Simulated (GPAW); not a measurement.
# A GW run on LiF (Griceite) in GPAW, with inputs changed, part 2 of 2

A base run on LiF (Griceite), then changed inputs.

GPAW 26.7.0; PBE and many-body steps on it, plane waves. Known limits of the many-body steps: not at the basis limit.

So far. Step 4 (Fit frequency of the plasmon pole): Against G0W0 in GPAW (8×8×8 mesh, 85 bands, screening to 175 eV, Godby-Needs plasmon pole), the gap moves by −0.058 eV. Step 6 (Treatment of q = 0): Against G0W0 in GPAW (8×8×8 mesh, 85 bands, screening to 175 eV, Godby-Needs plasmon pole), the gap moves by +0.224 eV.

## (7) Response cutoff of 2 eV

Level of this step: G0W0 on PBE, plane waves, PAW (GPAW).

run.py reads:

```python
import json
import numpy as np
from gpaw.mpi import world
from gpaw.response.g0w0 import G0W0

gw = G0W0('full.gpw',
    filename='gw',
    kpts=[0],
    bands=(2, 6),
    ecut=2,
    nbands=24,
    integrate_gamma='WS',
    ppa=True)
gw.calculate()
res = {mode: {k: v for k, v in r.items() if k != 'sigma_eskwn'}
       for mode, r in gw.all_results.items()}

if world.rank == 0:
    with open('result.json', 'w') as f:
        json.dump(res, f, default=lambda x: x.tolist())
```

Run with:

```
mpirun -n 8 gpaw python run.py
```

Numbers of over 12 decimals in the logs are rounded to 6 here.

The log of the run:

```text
Using integrator: PointIntegrator
FrequencyGridDescriptor(from 0.000+0.000j to 0.000+27.211j eV, 2 points)
Nonperiodic BCs:  [False False False]
Using integrator: PointIntegrator
FrequencyGridDescriptor(from 0.000+0.000j to 0.000+27.211j eV, 2 points)
Nonperiodic BCs:  [False False False]
  ___  _ _ _
 |   || | | |
 | | || | | |
 |__ ||_____|
 |___|

BZ k-points: Symmetries present (total): 48

  [... matrices ...]
512 k-points: 8 x 8 x 8 Monkhorst-Pack grid + [1/16,1/16,1/16]
29 k-points in the irreducible part of the Brillouin zone
       k-points in crystal coordinates                weights
   0:     0.00000000    0.00000000    0.00000000          1/512
   1:     0.12500000    0.12500000    0.00000000          6/512
   2:     0.12500000    0.12500000    0.12500000          8/512
[...]
9:     0.37500000    0.25000000    0.25000000         24/512
          ...
  28:     0.50000000    0.50000000    0.50000000          4/512

Distributing spins, k-points and bands (1 x 1 x 4) over 8 processes
Number of blocks: 1

Quasi particle states:
k-points (IBZ indices): [0]
Band range: (2, 6)
  [... matrices ...]
Computational parameters:
Plane wave cut-off: 2 eV
Number of bands: 24
Coulomb cutoff: None
Broadening: 0.1 eV

fxc modes: GW
Kernel: RPA
Using Godby-Needs plasmon-pole approximation:
  Fitting energy: i*E0, E0 = 1.000 Hartree
Summing all q:

Calculating screened Coulomb potential
No Coulomb truncation
FrequencyGridDescriptor(from 0.000+0.000j to 0.000+27.211j eV, 2 points)
Removing empty qpoint cache files...

Calculating chi0 body with:
    Ground state adapter containing:
    Number of spins: 1
    Number of kpoints: 512
    Number of irreducible kpoints: 29
    Number of completely occupied states: 4
    Number of partially occupied states: 4
    Occupied states memory: 0.35595703125 M / cpu

    Linear response parametrization:
    q_c: [0.0, 0.0, 0.0]
    Number of frequency points: 2
    Planewave cutoff: 2.0
    Number of bands: 24
    Number of planewaves: 1
    Broadening (eta): 1e-06
    comm.size: 8
    kncomm.size: 8
    blockcomm.size: 1

    Memory estimate of potentially large arrays:
        chi0_wGG: 3.0517578125e-05 M / cpu
Integrating chi0 body.

Symmetries of q_c:
    Direct symmetries (Uq -> q): 48
    Indirect symmetries (TUq -> q): 0
In total 48 allowed symmetries.

  [... matrices ...]
29 groups of equivalent kpoints. 94.3359375% reduction.

Integral kind: response function
Integrating chi0 head and wings.

Symmetries of q_c:
    Direct symmetries (Uq -> q): 48
    Indirect symmetries (TUq -> q): 0
In total 48 allowed symmetries.

  [... matrices ...]
29 groups of equivalent kpoints. 94.3359375% reduction.

Integral kind: response function wings

Calculating chi0 body with:
    Ground state adapter containing:
    Number of spins: 1
    Number of kpoints: 512
    Number of irreducible kpoints: 29
    Number of completely occupied states: 4
    Number of partially occupied states: 4
    Occupied states memory: 0.35595703125 M / cpu

    Linear response parametrization:
    q_c: [0.125, 0.125, 0.0]
    Number of frequency points: 2
    Planewave cutoff: 2.0
    Number of bands: 24
    Number of planewaves: 1
    Broadening (eta): 1e-06
    comm.size: 8
    kncomm.size: 8
    blockcomm.size: 1

    Memory estimate of potentially large arrays:
        chi0_wGG: 3.0517578125e-05 M / cpu
Integrating chi0 body.

Symmetries of q_c:
    Direct symmetries (Uq -> q): 8
    Indirect symmetries (TUq -> q): 0
In total 8 allowed symmetries.

  [... matrices ...]
100 groups of equivalent kpoints. 80.46875% reduction.

Integral kind: response function

[... 3 further calls ...]

--- the script ended with ---
ValueError: zero-size array to reduction operation maximum which has no identity
```

Wall time 14 s (8 MPI ranks of Intel Xeon 6975P-C (Granite Rapids), shared host); peak memory 1.6 GiB.

The run stopped with an error after 14 s.

The program's words: ValueError: zero-size array to reduction operation maximum which has no identity

The fault put into this input: response cutoff of 2 eV.

## (8) No empty band in the sums

Changes to run.py since step 7:

```diff
@@ -9,4 +9,4 @@
     bands=(2, 6),
-    ecut=2,
-    nbands=24,
+    ecut=175,
+    nbands=4,
     integrate_gamma='WS',
```

Run with:

```
mpirun -n 8 gpaw python run.py
```

The log of the run:

```text
Using integrator: PointIntegrator
FrequencyGridDescriptor(from 0.000+0.000j to 0.000+27.211j eV, 2 points)
Nonperiodic BCs:  [False False False]
Using integrator: PointIntegrator
FrequencyGridDescriptor(from 0.000+0.000j to 0.000+27.211j eV, 2 points)
Nonperiodic BCs:  [False False False]
  ___  _ _ _
 |   || | | |
 | | || | | |
 |__ ||_____|
 |___|

BZ k-points: Symmetries present (total): 48

  [... matrices ...]
512 k-points: 8 x 8 x 8 Monkhorst-Pack grid + [1/16,1/16,1/16]
29 k-points in the irreducible part of the Brillouin zone
       k-points in crystal coordinates                weights
   0:     0.00000000    0.00000000    0.00000000          1/512
   1:     0.12500000    0.12500000    0.00000000          6/512
   2:     0.12500000    0.12500000    0.12500000          8/512
[...]
9:     0.37500000    0.25000000    0.25000000         24/512
          ...
  28:     0.50000000    0.50000000    0.50000000          4/512

Distributing spins, k-points and bands (1 x 1 x 4) over 8 processes
Number of blocks: 1

Quasi particle states:
k-points (IBZ indices): [0]
Band range: (2, 6)
  [... matrices ...]
Computational parameters:
Plane wave cut-off: 175 eV
Number of bands: 4
Coulomb cutoff: None
Broadening: 0.1 eV

fxc modes: GW
Kernel: RPA
Using Godby-Needs plasmon-pole approximation:
  Fitting energy: i*E0, E0 = 1.000 Hartree
Summing all q:

Calculating screened Coulomb potential
No Coulomb truncation
FrequencyGridDescriptor(from 0.000+0.000j to 0.000+27.211j eV, 2 points)
Removing empty qpoint cache files...

Calculating chi0 body with:
    Ground state adapter containing:
    Number of spins: 1
    Number of kpoints: 512
    Number of irreducible kpoints: 29
    Number of completely occupied states: 4
    Number of partially occupied states: 4
    Occupied states memory: 0.35595703125 M / cpu

    Linear response parametrization:
    q_c: [0.0, 0.0, 0.0]
    Number of frequency points: 2
    Planewave cutoff: 175.0
    Number of bands: 4
    Number of planewaves: 65
    Broadening (eta): 1e-06
    comm.size: 8
    kncomm.size: 8
    blockcomm.size: 1

    Memory estimate of potentially large arrays:
        chi0_wGG: 0.128937 M / cpu
Integrating chi0 body.

Symmetries of q_c:
    Direct symmetries (Uq -> q): 48
    Indirect symmetries (TUq -> q): 0
In total 48 allowed symmetries.

  [... matrices ...]
29 groups of equivalent kpoints. 94.3359375% reduction.

Integral kind: response function
Integrating chi0 head and wings.

Symmetries of q_c:
    Direct symmetries (Uq -> q): 48
    Indirect symmetries (TUq -> q): 0
In total 48 allowed symmetries.

  [... matrices ...]
29 groups of equivalent kpoints. 94.3359375% reduction.

Integral kind: response function wings

Calculating chi0 body with:
    Ground state adapter containing:
    Number of spins: 1
    Number of kpoints: 512
    Number of irreducible kpoints: 29
    Number of completely occupied states: 4
    Number of partially occupied states: 4
    Occupied states memory: 0.35595703125 M / cpu

[... the further q-points ...]

Results:
f:      Occupation numbers
eps:     KS-eigenvalues [eV]
vxc:     KS vxc [eV]
exx:     Exact exchange [eV]
sigma:   Self-energies [eV]
dsigma:  Self-energy derivatives
Z:       Renormalization factors
qp:      QP-energies [eV]

k-point 0 (0): (0.000, 0.000, 0.000)                GW
band       f     eps     vxc     exx   sigma  dsigma       Z      qp
                                                                   GW
   2   1.000  -0.676 -24.228 -31.855     nan     nan     nan     nan
   3   1.000  -0.676 -24.228 -31.855     nan     nan     nan     nan
   4   0.000   8.393 -12.400  -7.510     nan     nan     nan     nan
   5   0.000  23.528  -9.361  -2.968     nan     nan     nan     nan
```

The job ended after 8.9 s (8 MPI ranks; peak memory 1.8 GiB; 66 s of CPU time).

The run ended normally, though the input holds a fault or crude settings.

The fault put into this input: no empty band in the sums.

## (9) The runs together

Times are wall times on 8 MPI ranks of Intel Xeon 6975P-C (Granite Rapids), shared host, good to a factor of about two.

```csv
run,mesh,bands,screening cutoff (eV),DFT gap (eV),gap on the mesh (eV),direct (eV),time
base,8×8×8,85,175,9.070,13.301,13.301,61 s
wider window of levels,8×8×8,85,175,9.070,13.301,13.301,66 s
fit frequency of the plasmon pole,8×8×8,85,175,9.070,13.243,13.243,48 s
low response cutoff,8×8×8,85,20,9.070,14.660,14.660,41 s
treatment of q = 0,8×8×8,85,175,9.070,13.525,13.525,50 s
```

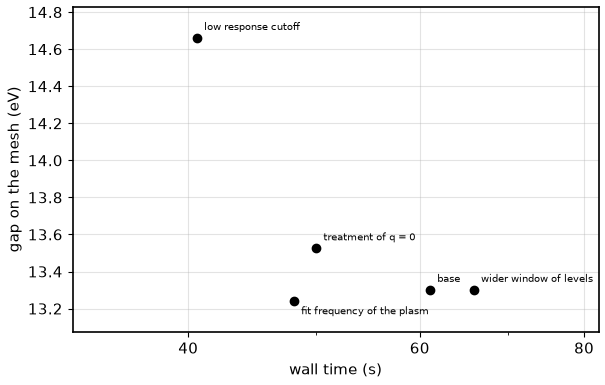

Result against wall time.

## (10) Summary of results

```json
{
 "base": "13.301 eV",
 "wider window of levels": "13.301 eV",
 "fit frequency of the plasmon pole": "13.243 eV",
 "low response cutoff": "14.660 eV",
 "treatment of q = 0": "13.525 eV",
 "known limits": "not at the basis limit"
}
```

What this shows: Wider window of levels: no change against base (keys changed: bands). Fit frequency of the plasmon pole: −0.058 eV against base (keys changed: E0). Low response cutoff: +1.360 eV against base (keys changed: ecut_chi). Treatment of q = 0: +0.224 eV against base (keys changed: integrate_gamma). Bands and cutoff are finite, so the gap is not at the basis limit. The miss can reach some tenths of an eV and take either sign; the mesh is an error of its own. These stock PAW sets were not made for GW. In the G0W0 runs levels were corrected at 1 k point alone, so a gap called «on the mesh» is the least over those, and an edge elsewhere would be missed.

[Paths, hosts, dates, memory and timing lines, banners, echoed tables and standing remarks are left out of the program output.]

[Logs are printed without paths, hosts, clocks, repeated set-up lines and the standing remarks that a program may print on its own settings, such as how far it seeks lower states.]

[Runs of the session that timed out or met a known fault of the program may be left out.]

[Hosts, paths, dates, database ids (printed as entryN), source tags and the programs' standing remarks are cut or masked in the printed files.]
